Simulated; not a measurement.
# Bands by layer and vacuum level of monolayer HfS3, part 2 of 3

Aim: the bands that angle-resolved photoemission would see on monolayer HfS3, and the vacuum level. Spin–orbit coupling is left out of the bands unless a step names it.

DFT, LDA, plane-wave PAW, default files, scalar-relativistic.

So far, gap on the k-mesh (eV): step 2 (the crystal that the slab is cut from) 0.935.

## 4. Bands by layer

The main run: bands along the zone's path, the projected DOS and the planar potential.

Contents of input.yaml:

```yaml
crystal:
  lattice:
    - [5.134011512, 0.0, 0.0]
    - [0.0, 3.59888445, 0.0]
    - [0.0, 0.0, 20.8527257907]
  atoms:
    - { symbol: S, position: [0.3358467729, 0.25, 0.6348446722] }
    - { symbol: S, position: [0.9292386045, 0.25, 0.6348349436] }
    - { symbol: Hf, position: [0.1325628549, 0.75, 0.5631086752] }
    - { symbol: S, position: [0.6325569951, 0.75, 0.5236992391] }
    - { symbol: S, position: [0.1325619689, 0.25, 0.4763007609] }
    - { symbol: Hf, position: [0.6325561091, 0.25, 0.4368913248] }
    - { symbol: S, position: [0.8358803595, 0.75, 0.3651650564] }
    - { symbol: S, position: [0.4292721911, 0.75, 0.3651553278] }
kpoints:
  mp_grid: { grid: [6, 8, 1] }
scf:
  occupations: { method: fermi_dirac, width: 0.02 }
  n_extra_bands: 11
hamiltonian:
  xc: lda
  pseudopotentials: { kind: paw }
output:
  forces: true
  write_potential: true
  volumetric_format: []
  efg: { contact_densities: true }
  dos:
    projected: true
    de: 0.05
    e_range: [-30, 12]
    method: { smearing: { sigma: 0.12, scheme: gaussian } }
  eigenstates:
    kpoints:
      - [0.5, 0.0, 0.0]
      - [0.45, 0.0, 0.0]
      - [0.4, 0.0, 0.0]
      - [0.35, 0.0, 0.0]
      - [0.3, 0.0, 0.0]
      - [0.25, 0.0, 0.0]
      # [... 40 more points ...]
      - [0.5, 0.07142857, 0.0]
      - [0.5, 0.03571429, 0.0]
    e_range: [-8.0, 6.0]
    unfold:
      supercell_matrix: [[1, 0, 0], [0, 1, 0], [0, 0, 1]]
      layers:
        axis: 3
        edges: [0.173334, 0.432773, 0.567227, 0.567618, 0.826665]
```

Command:

```
$ dft run input.yaml --threads 4 --pin off --max-ram 12288MiB --backend cpu --events-out ev --progress --plain --runs-dir out
```

Numbers of over 12 decimals in the logs are rounded to 6 here.

Log:

```text
[...]
Crystal: 8 atoms, lattice volume = 385.290 Å³
Basis set: ecut = 420 eV, 7517 PW (Γ)
Bands: 55, of which v1, the nominal top of the filled ones, is band 44 counted from 1 (43 counted from 0)
Symmetry: 4 space group operations
[...]
k-points: 20 of 48
[...]
SCF iter   1: F=—  HF=-36180.756752 eV  |F-HF|=—  |Δ(HF+E_count)|=         —  Δρ=5.11e-3  dr2=2.46e-1  ethr=1.77e-3  ⟨swp⟩=8.6  Hψ=5263  notcnv=0  defer=1
[...]
SCF iter   8: F=-36180.717379 eV  HF=-36180.717379 eV  |F-HF|=2.53e-9  |Δ(HF+E_count)|=   4.73e-8  Δρ=2.52e-6  dr2=2.64e-8  ethr=1.14e-10  ⟨swp⟩=18.4  Hψ=9862  notcnv=0
SCF 1 converged in 8 iterations: F = -36180.717379 eV  dr2 = 2.64e-8
[...]
SCF converged after 8 iterations
Free energy (F): -36180.717379 eV
[...]
Internal energy: -36180.717379 eV  (E = F + TS)
E sigma→0 (E₀):  -36180.717379 eV
Fermi energy:    0.765498 eV
[...]
--- Forces (eV/Å), atoms counted from 1 ---
  atom   1  S     -0.00224853     0.00000000     0.11265598
  atom   2  S      0.00236882    -0.00000000     0.11285856
  atom   3  Hf    -0.00016492    -0.00000000     0.06789354
  atom   4  S      0.00003948    -0.00000000     0.02523488
  atom   5  S     -0.00003948    -0.00000000    -0.02523488
  atom   6  Hf     0.00016492    -0.00000000    -0.06789354
  atom   7  S     -0.00236882     0.00000000    -0.11285856
  atom   8  S      0.00224853    -0.00000000    -0.11265598
  max |Σ_I F_I| component: 4.34e-19 eV/Å
[...]
atom   1  S  V_zz =   +23.002202   η = 0.1673   by run symmetry: allowed
            electrostatic potential = -1625.970560 V   contact ρ = 19608.758541 e/Å³
  atom   2  S  V_zz =   +23.001744   η = 0.1673   by run symmetry: allowed
            electrostatic potential = -1625.970558 V   contact ρ = 19608.758142 e/Å³
  atom   3  Hf V_zz =    -4.354346   η = 0.1880   by run symmetry: allowed
            electrostatic potential = -14164.721227 V   contact ρ = 7500150.729432 e/Å³
  atom   4  S  V_zz =    +2.387174   η = 0.3697   by run symmetry: allowed
            electrostatic potential = -1626.932212 V   contact ρ = 19601.921254 e/Å³
  atom   5  S  V_zz =    +2.387174   η = 0.3697   by run symmetry: allowed
            electrostatic potential = -1626.932212 V   contact ρ = 19601.921254 e/Å³
  atom   6  Hf V_zz =    -4.354346   η = 0.1880   by run symmetry: allowed
            electrostatic potential = -14164.721227 V   contact ρ = 7500150.729432 e/Å³
  atom   7  S  V_zz =   +23.001744   η = 0.1673   by run symmetry: allowed
            electrostatic potential = -1625.970558 V   contact ρ = 19608.758142 e/Å³
  atom   8  S  V_zz =   +23.002202   η = 0.1673   by run symmetry: allowed
            electrostatic potential = -1625.970560 V   contact ρ = 19608.758541 e/Å³
--- Band table (eV; the first three rows and the last of 20) ---
  k-point 0: bands = [... 40 lower, -0.2276, -0.1022, 0.0401, 0.2455, 1.2845, 2.0978, 3.8818, 4.0724, ... 7 higher]
  k-point 1: bands = [... 40 lower, -0.5260, -0.5217, -0.1283, 0.0696, 1.8477, 2.6462, 3.9303, 4.2067, ... 7 higher]
  k-point 2: bands = [... 40 lower, -0.8911, -0.6783, -0.5150, -0.3111, 2.8257, 3.3031, 4.2600, 4.3473, ... 7 higher]
  k-point 19: bands = [... 40 lower, -1.2091, -1.2091, -0.7977, -0.7977, 1.8301, 1.8301, 3.8041, 3.8041, ... 7 higher]
```

The job ended after 13 s (4 threads of Intel Xeon Gold 6455B (Sapphire Rapids), shared host; peak memory 1.2 GiB; 47 s of CPU time).

This step gave:

| Item | Value |
| --- | --- |
| free energy | -36180.7174 eV |
| Fermi energy | 0.7655 eV |
| gap on the k-mesh | 1.039 eV |
| share of occupied states in no projected shell | 0.0059 of the occupied states in the window |
| ionisation potential, upper face | 6.137 eV |
| upper vacuum level less the lowest empty level (Kohn–Sham affinity) | 5.098 eV |
| ionisation potential, lower face | 6.137 eV |

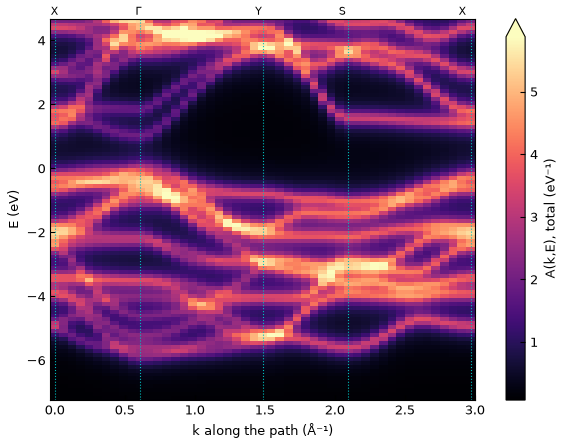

A(k,E), total over k along the path and E. Zero: valence-band maximum.

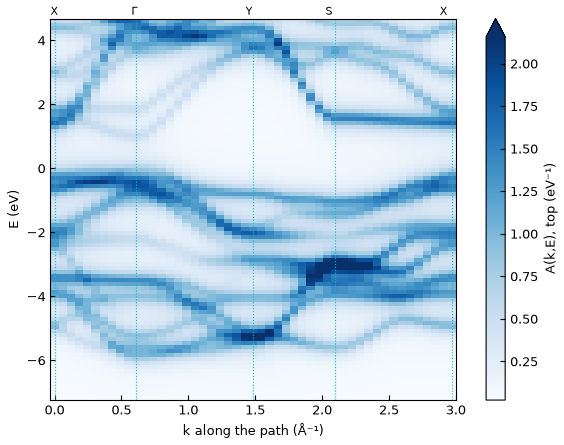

A(k,E), top over k along the path and E. Zero: valence-band maximum.

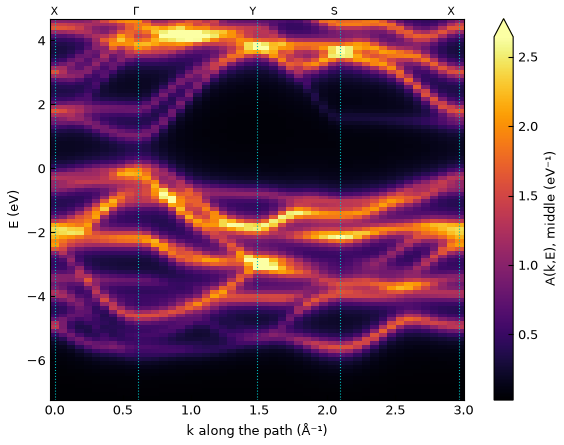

A(k,E), middle over k along the path and E. Zero: valence-band maximum.

Peaks of A(k,E) at the labelled points: for each region the eleven nearest the zero at most, each over 6 % of that point's highest, and the highest may be left out; weight and spread sum the levels within three half widths or 0.3 eV, so near peaks share levels. Peaks of the spectral function, the first 40 of 113 rows:

| point | weight on | E (eV) | A (1/eV) | weight near the peak | rms spread of levels (eV) |
| --- | --- | --- | --- | --- | --- |
| X | total | -4.92 | 3.433 | 2 | 0 |
| X | total | -3.9 | 3.907 | 4 | 0.249 |
| X | total | -3.42 | 3.964 | 4 | 0.249 |
| X | total | -2.36 | 4.724 | 6 | 0.241 |
| X | total | -2.06 | 5.507 | 6 | 0.241 |
| X | total | -0.58 | 4.266 | 4 | 0.178 |
| X | total | -0.28 | 4.231 | 4 | 0.178 |
| X | total | 1.46 | 4.115 | 4 | 0.187 |
| X | total | 1.78 | 4.126 | 4 | 0.187 |
| X | total | 3.02 | 3.462 | 2 | 0 |
| X | total | 4.4 | 3.605 | 2 | 0 |
| X | top | -4.92 | 1.004 | 0.579 | 0 |
| X | top | -3.9 | 1.299 | 1.423 | 0.248 |
| X | top | -3.42 | 1.462 | 1.423 | 0.248 |
| X | top | -2.36 | 1.322 | 1.62 | 0.233 |
| X | top | -2.06 | 1.572 | 1.62 | 0.233 |
| X | top | -0.6 | 1.593 | 1.458 | 0.177 |
| X | top | -0.28 | 1.471 | 1.458 | 0.177 |
| X | top | 1.44 | 1.638 | 1.413 | 0.182 |
| X | top | 1.76 | 1.26 | 1.413 | 0.182 |
| X | top | 3.02 | 0.936 | 0.535 | 0 |
| X | top | 4.4 | 0.959 | 0.535 | 0 |
| X | middle | -4.92 | 1.415 | 0.836 | 0 |
| X | middle | -3.92 | 1.305 | 1.149 | 0.244 |
| X | middle | -3.44 | 1.041 | 1.149 | 0.244 |
| X | middle | -2.38 | 2.078 | 2.751 | 0.249 |
| X | middle | -1.86 | 2.43 | 2.751 | 0.249 |
| X | middle | -0.58 | 1.08 | 1.08 | 0.175 |
| X | middle | -0.28 | 1.286 | 1.08 | 0.175 |
| X | middle | 1.8 | 1.615 | 1.166 | 0.156 |
| X | middle | 3.02 | 1.583 | 0.926 | 0 |
| X | middle | 4.4 | 1.669 | 0.92 | 0 |
| Γ | total | -5.24 | 2.394 | 2 | 0.183 |
| Γ | total | -4.62 | 2.169 | 2 | 0.295 |
| Γ | total | -4 | 2.357 | 3 | 0.24 |
| Γ | total | -3.52 | 3.632 | 3 | 0.24 |
| Γ | total | -2.18 | 3.031 | 2 | 0.083 |
| Γ | total | -0.42 | 5.312 | 6 | 0.261 |
| Γ | total | 1.04 | 1.977 | 1 | 0 |
| Γ | total | 1.84 | 1.884 | 1 | 0 |

The DOS has structure finer than the step of the table below, so its rows give means over 2 eV, whole bins alone (the curve runs from -16.9 to 4.44 eV). Peaks (eV: height): total -11.6: 110; Hf 4f -11.6: 108; S 3p -4.1: 9.02, -3.7: 6.78, -2.1: 5.89, -1.0: 7.56; S 3s -14.6: 5.41, -11.9: 3.98, -10.6: 4.19, -10.1: 3.94; Hf 5d -0.9: 1.67, 2.2: 1.73, 3.8: 5.34, 4.1: 4.32.

* holds the states left over by the projection beside any projected weight of its own. DOS against E, zero at the valence-band maximum; means over each step; values in states/eV/cell:

| E (eV) | total | Hf 4f | S 3p | S 3s | Hf 5d | Hf 6s | Hf 6p* |
| --- | --- | --- | --- | --- | --- | --- | --- |
| -14 | 1.89 | 0.00612 | 0.228 | 1.39 | 0.111 | 0.132 | 0.0193 |
| -12 | 16.0 | 13.9 | 0.0836 | 1.65 | 0.236 | 0.114 | 0.0204 |
| -10 | 2.00 | 0.0864 | 0.175 | 1.56 | 0.174 | 0.00159 | 0.00546 |
| -8 | 0 | 0 | 0 | 0 | 0 | 0 | 0 |
| -6 | 1.66 | 0.00136 | 1.25 | 0.0834 | 0.152 | 0.153 | 0.0218 |
| -4 | 5.83 | 0.00326 | 4.43 | 0.322 | 0.851 | 0.0998 | 0.124 |
| -2 | 5.58 | 0.00597 | 4.45 | 0.0806 | 0.910 | 0.0396 | 0.0923 |
| 0 | 2.94 | 0.00322 | 2.37 | 0.0350 | 0.472 | 0.0196 | 0.0383 |
| 2 | 2.11 | 3.3e-4 | 0.997 | 0.0756 | 0.873 | 0.0363 | 0.128 |

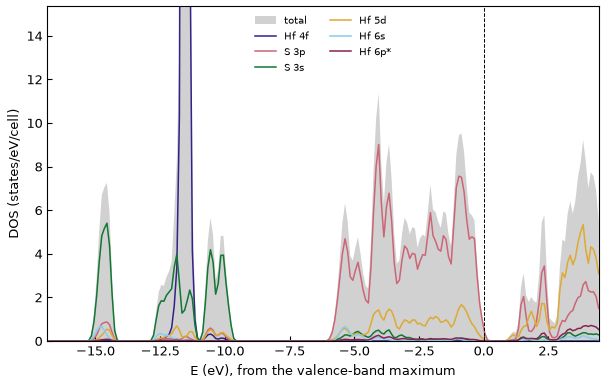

DOS against E. The peaks of deep states run off the scale.

This run's widths, added to any smearing of the DOS itself: Gaussian 0.6 eV, Lorentzian 0.2 eV plus 0.05 an eV of depth. The intensity by binding energy, zero at the valence-band maximum; values in % of the maximum within 13 eV:

| binding energy (eV) | 21.2 eV | 100 eV | 1486.7 eV | 2984.3 eV | 9251.7 eV |
| --- | --- | --- | --- | --- | --- |
| -1 | 2.89 | 0.486 | 0.194 | 0.244 | 0.465 |
| 0 | 28.4 | 3.70 | 0.748 | 1.16 | 2.83 |
| 1 | 98.3 | 11.7 | 2.24 | 3.73 | 9.88 |
| 2 | 81.0 | 9.46 | 1.93 | 3.20 | 8.38 |
| 3 | 74.0 | 8.85 | 1.91 | 3.20 | 8.75 |
| 4 | 89.7 | 11.6 | 2.42 | 4.04 | 11.4 |
| 5 | 46.1 | 7.19 | 1.65 | 2.57 | 7.63 |
| 6 | 14.6 | 2.78 | 1.04 | 1.34 | 3.01 |
| 7 | 2.81 | 1.45 | 1.09 | 1.19 | 1.73 |
| 8 | 1.36 | 1.98 | 1.73 | 1.85 | 2.50 |
| 9 | 0.835 | 3.89 | 3.46 | 3.77 | 5.56 |
| 10 | - | 12.5 | 10.5 | 12.1 | 21.9 |
| 11 | - | 56.4 | 55.5 | 56.2 | 60.6 |
| 12 | - | 64.6 | 64.0 | 64.7 | 69.4 |
| 13 | - | 11.0 | 10.4 | 11.0 | 14.9 |
| 14 | - | 5.46 | 4.21 | 5.19 | 11.3 |
| 15 | - | 4.68 | 2.87 | 4.28 | 13.2 |
| 16 | - | 1.65 | 1.27 | 1.57 | 3.46 |

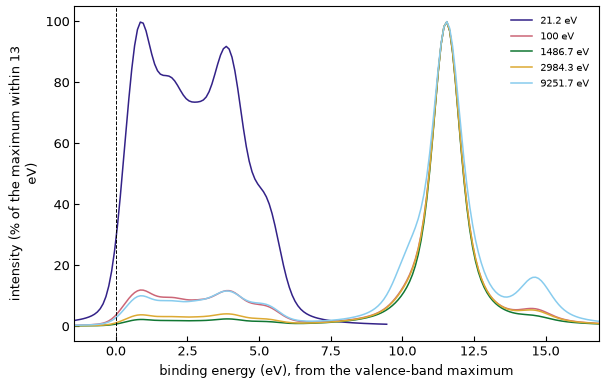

Intensity against binding energy.

Maxima picked by a test of local sharpness, so broad peaks and shoulders can be missing; peaks within 0.45 eV of a curve's cut are left out. Valence peaks, by row:

| photon energy (eV) | binding energy (eV) | height (% of the maximum within 13 eV) | main shell | its share (%) |
| --- | --- | --- | --- | --- |
| 21.2 | 3.83 | 91.79 | S 3p | 55.55 |
| 21.2 | 0.88 | 100 | S 3p | 55.41 |
| 100 | 11.53 | 100 | Hf 4f | 96.72 |
| 100 | 3.93 | 11.74 | S 3p | 86.04 |
| 100 | 0.88 | 11.94 | S 3p | 90.74 |
| 1487 | 11.53 | 100 | Hf 4f | 98.47 |
| 2984 | 11.53 | 100 | Hf 4f | 96.55 |
| 9252 | 14.63 | 16.15 | S 3s | 77.13 |
| 9252 | 11.53 | 100 | Hf 4f | 85.11 |
| 9252 | 3.88 | 11.62 | Hf 5d | 51.16 |
| 9252 | 0.88 | 10.05 | Hf 5d | 65.17 |

The planar mean, electrostatic potential oscillates, so the rows of the table below give means over windows of 2 Å about each position, cut where the curve ends. Its maxima inside the range that stand out by 2 % of the span (Å: eV): 8.5: -3.14, 10.7: -4.55, 12.3: -3.14. Its minima: 7.7: -7.20, 9.6: -7.00, 11.3: -7.00, 13.2: -7.20.

From the valence-band maximum. Table of planar mean, electrostatic potential by z; means over each step:

| z (Å) | planar mean, electrostatic potential (eV) |
| --- | --- |
| 0 | 6.14 |
| 2 | 6.14 |
| 4 | 6.14 |
| 6 | 4.98 |
| 8 | -4.89 |
| 10 | -5.40 |
| 12 | -5.18 |
| 14 | 0.0516 |
| 16 | 6.11 |
| 18 | 6.14 |
| 20 | 6.14 |

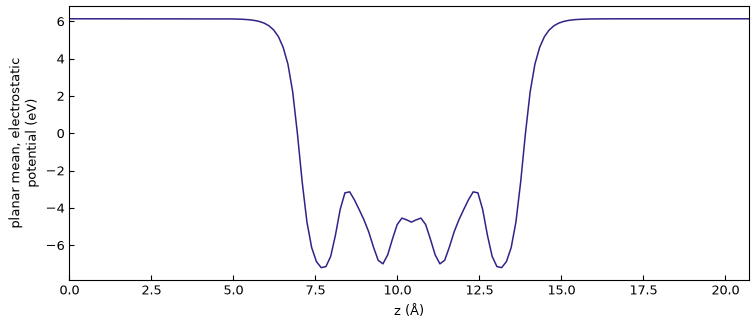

Planar mean, electrostatic potential against z.

The intensity has structure finer than the step of the table below, so its rows give means over 2 eV, whole bins alone (the curve runs from -16.9 to 1.44 eV). Peaks (eV: height): S K-beta -3.9: 94.1, -1.0: 99.9; S K-beta, E along x -4.0: 85.5; S K-beta, E along y -3.8: 108, -1.9: 116; S K-beta, E along z -0.9: 153; S L2,3 -14.7: 87.1, -11.9: 86.0, -10.4: 99.9, -4.0: 16.9.

Shapes are the site's partial DOS without matrix elements, which overweights lines from ligand s bands. Intensity against emission energy less the core level's binding energy, zero at the valence-band maximum; means over each step; values in % of the unpolarised maximum:

| emission energy less the core level's binding energy (eV) | S K-beta | S K-beta, E along x | S K-beta, E along y | S K-beta, E along z | S L2,3 | Hf L-beta5 |
| --- | --- | --- | --- | --- | --- | --- |
| -14 | 3.39 | 8.41 | 0.832 | 0.926 | 47.3 | 20.9 |
| -12 | 2.86 | 5.23 | 1.65 | 1.70 | 66.0 | 28.6 |
| -10 | 4.04 | 8.23 | 1.90 | 1.99 | 62.1 | 31.6 |
| -8 | 3.90 | 4.74 | 3.65 | 3.31 | 4.73 | 35.7 |
| -6 | 27.6 | 35.2 | 26.3 | 21.3 | 5.32 | 56.7 |
| -4 | 80.2 | 75.9 | 86.3 | 78.3 | 13.8 | 88.5 |
| -2 | 85.9 | 55.2 | 102 | 100 | 4.47 | 97.0 |
| 0 | 46.5 | 18.4 | 50.4 | 70.8 | 1.90 | 69.0 |

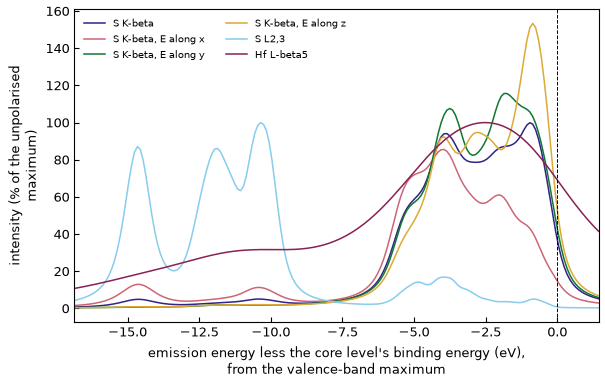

Intensity against emission energy less the core level's binding energy.

Sums over each group's atoms; left-over states aren't shared out by site. Site centres, by row:

| group | element | shell | occupied states | centre of occupied part (eV) | centre up to the window's top (eV) |
| --- | --- | --- | --- | --- | --- |
| layer 1 | S | 3s | 3.537 | -11.38 | -10.75 |
| layer 1 | S | 3p | 8.445 | -3.368 | -2.098 |
| layer 2 | Hf | 6s | 0.5778 | -8.645 | -6.163 |
| layer 2 | Hf | 5d | 2.902 | -4.289 | 0.1263 |
| layer 2 | Hf | 4f | 14 | -11.53 | -11.53 |
| layer 3 | S | 3s | 1.656 | -11.39 | -10.13 |
| layer 3 | S | 3p | 4.552 | -2.677 | -2.29 |
| inner group | S | 3s | 1.656 | -11.39 | -10.13 |
| inner group | S | 3p | 4.552 | -2.677 | -2.29 |
| inner group | Hf | 6s | 0.5778 | -8.645 | -6.163 |
| inner group | Hf | 5d | 2.902 | -4.289 | 0.1263 |
| inner group | Hf | 4f | 14 | -11.53 | -11.53 |
| other layers | S | 3s | 3.537 | -11.38 | -10.75 |
| other layers | S | 3p | 8.445 | -3.368 | -2.098 |

Window up to 4.4 eV. Shell moments, by row:

| element | shell | occupied states an atom | centre of occupied part (eV) | rms width of occupied part (eV) | centre up to the window's top (eV) | rms width up to the window's top (eV) |
| --- | --- | --- | --- | --- | --- | --- |
| S | 3s | 1.731 | -11.38 | 3.094 | -10.55 | 4.551 |
| S | 3p | 4.332 | -3.126 | 2.486 | -2.158 | 3.235 |
| Hf | 6s | 0.5778 | -8.645 | 4.872 | -6.163 | 6.509 |
| Hf | 6p* | 0.3211 | -4.345 | 3.797 | 0.6346 | 4.437 |
| Hf | 5d | 2.902 | -4.289 | 3.874 | 0.1263 | 4.623 |
| Hf | 4f | 14 | -11.53 | 0.3339 | -11.53 | 0.3612 |

Shapes are the site's partial DOS without matrix elements, which overweights lines from ligand s bands. Emission peaks, by row:

| line | energy (eV) | height (%) |
| --- | --- | --- |
| S K-beta | -10.43 | 5.059 |
| S K-beta | -3.88 | 94.22 |
| S K-beta | -0.93 | 100 |
| S K-beta, E along x | -14.63 | 12.99 |
| S K-beta, E along x | -10.43 | 11.31 |
| S K-beta, E along x | -3.98 | 85.63 |
| S K-beta, E along x | -2.03 | 61.14 |
| S K-beta, E along y | -3.73 | 107.6 |
| S K-beta, E along y | -1.83 | 115.8 |
| S K-beta, E along z | -3.98 | 92.45 |
| S K-beta, E along z | -2.78 | 94.74 |
| S K-beta, E along z | -0.88 | 153.4 |
| S L2,3 | -14.63 | 87.27 |
| S L2,3 | -11.88 | 86.25 |
| S L2,3 | -10.33 | 100 |
| S L2,3 | -4.88 | 14.24 |
| S L2,3 | -3.98 | 16.89 |
| S L2,3 | -0.83 | 5.065 |
| Hf L-beta5 | -2.53 | 100 |

Recipe: projected DOS times atomic cross section and asymmetry factor (linear light, 54.7° from the polarisation), occupied states only, Fermi edge at 300 K, a Lorentzian width of 0.2 eV growing by 0.05 eV per eV of binding energy, and a resolution of 0.6 eV. Each atom is damped by exp[−depth/(λ cos θ)], θ = 30° from the normal, λ from the universal curve. Curves are cut 10 eV under the photon energy, above any shell that the free atom's threshold puts out of reach, or at the lower edge of the window: 9.5 eV at 21.2 eV, 16.9 eV at 100 eV, 16.9 eV at 1486.7 eV, 16.9 eV at 2984.3 eV and 16.9 eV at 9251.7 eV. A star in tables and legends marks shells that hold the states left over by the projection (0.6 % of the filled ones), a stand-in for orbitals that the files don't project on. Matrix elements of the solid and inelastic losses aren't modelled, nor non-dipole terms, which matter above 3 keV.

Share of each shell in the spectrum's area (%), by photon energy:

| shell | 21.2 eV | 100 eV | 1486.7 eV | 2984.3 eV | 9251.7 eV |
| --- | --- | --- | --- | --- | --- |
| S 3s | 0.0 | 8.1 | 4.5 | 9.4 | 29.6 |
| S 3p | 56.6 | 22.3 | 2.9 | 3.3 | 3.7 |
| Hf 6s | 0.0 | 0.1 | 0.1 | 0.3 | 2.5 |
| Hf 5d | 43.2 | 1.6 | 2.6 | 5.6 | 12.8 |
| Hf 4f | 0.0 | 68.0 | 89.9 | 81.4 | 51.1 |

(Continued in part 3 of 3.)

[Logs are printed without paths, hosts, clocks, repeated set-up lines and the standing remarks that a program may print on its own settings, such as how far it seeks lower states.]

[Hosts, paths, dates, database ids (printed as entryN), source tags and the programs' standing remarks are cut or masked in the printed files.]

[Maps of the electrostatic potential energy from the program leave out the sawtooth potential of an applied field or a dipole correction, so their vacuum need not be flat; work functions include it.]
